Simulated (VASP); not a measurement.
# Electronic density of states of KNi₂S₂, spin by spin

KNi₂S₂ (space group I4/mmm, No. 139), a = 3.702 Å and c = 13.116 Å. Calculated in VASP with the r²SCAN functional (11 × 11 × 11 k-points). The cell was relaxed with r²SCAN. Zero is the Fermi level. The minority spin is drawn downwards.

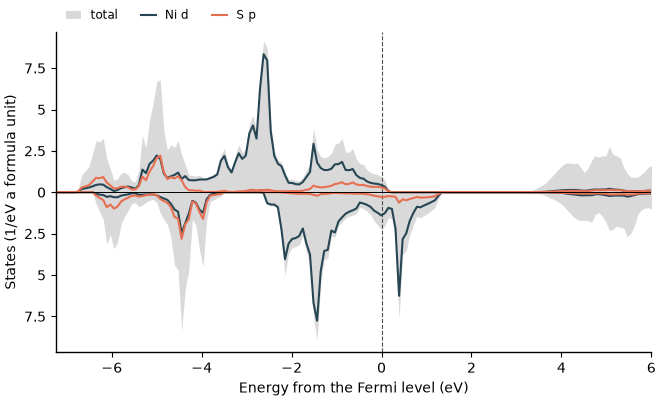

The two spins differ by 2.80 electrons a formula unit: a spin moment of 2.80 μB. At the Fermi level the majority spin has 0.93 and the minority spin 2.2 states per eV and formula unit, 2.4 times as many in the minority spin. Centres of the Ni d states: −2.6 eV for the majority spin and −1.2 eV for the minority spin, so exchange splits them by 1.4 eV. Of the few simple magnetic orders tried, parallel moments have the lowest energy. That alone doesn't make KNi₂S₂ a ferromagnet, since spirals and orders with longer periods weren't among them. The curves by orbital count only what lies inside spheres round the atoms.

Cost of the run (VASP, SCF and DOS, r2SCAN, spin-polarised, KNi2S2, 5 atoms, k-mesh 11×11×11, cutoff 400 eV): 7 min of wall time on 8 MPI ranks of AMD EPYC 7R43 (Zen 3), shared host.
